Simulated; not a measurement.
# Al₅HO₈: crystal structure

Al₅HO₈, hexagonal, space group P6₃mc (No. 186), a = 5.594 Å and c = 8.757 Å. This is the relaxed structure, by PBEsol.

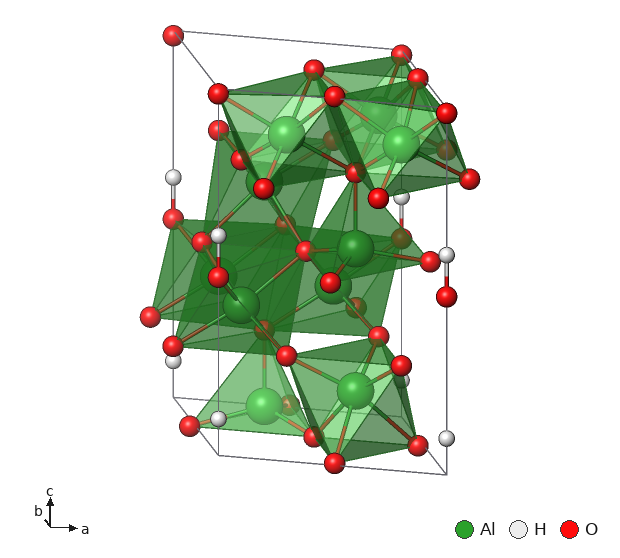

The Al atoms sit inside the shaded polyhedra. The frame is the conventional cell. Atoms beyond the cell are drawn where they complete the neighbours of those inside.

Of the 10 Al atoms in the cell, 8 have six O neighbours, 1.84–2.02 Å away, at the corners of a distorted octahedron. The other 2 have four O neighbours, 1.80–1.82 Å away, at the corners of a distorted tetrahedron. Each H has one O neighbour, 1.00 Å away. Taken together, the bonds run through the whole crystal in three dimensions.

With 2 formula units in a cell of 237.3 Å³ the density is 3.69 g/cm³. The structure is taken as given: this run doesn't tell whether it is the form that the compound takes at room conditions.

Run time: 5.3 min on 1 thread of Arm Neoverse N1, shared host (cell relaxation, PBEsol, Al5HO8, 28 atoms, k-mesh 6×6×3, cutoff 420 eV).
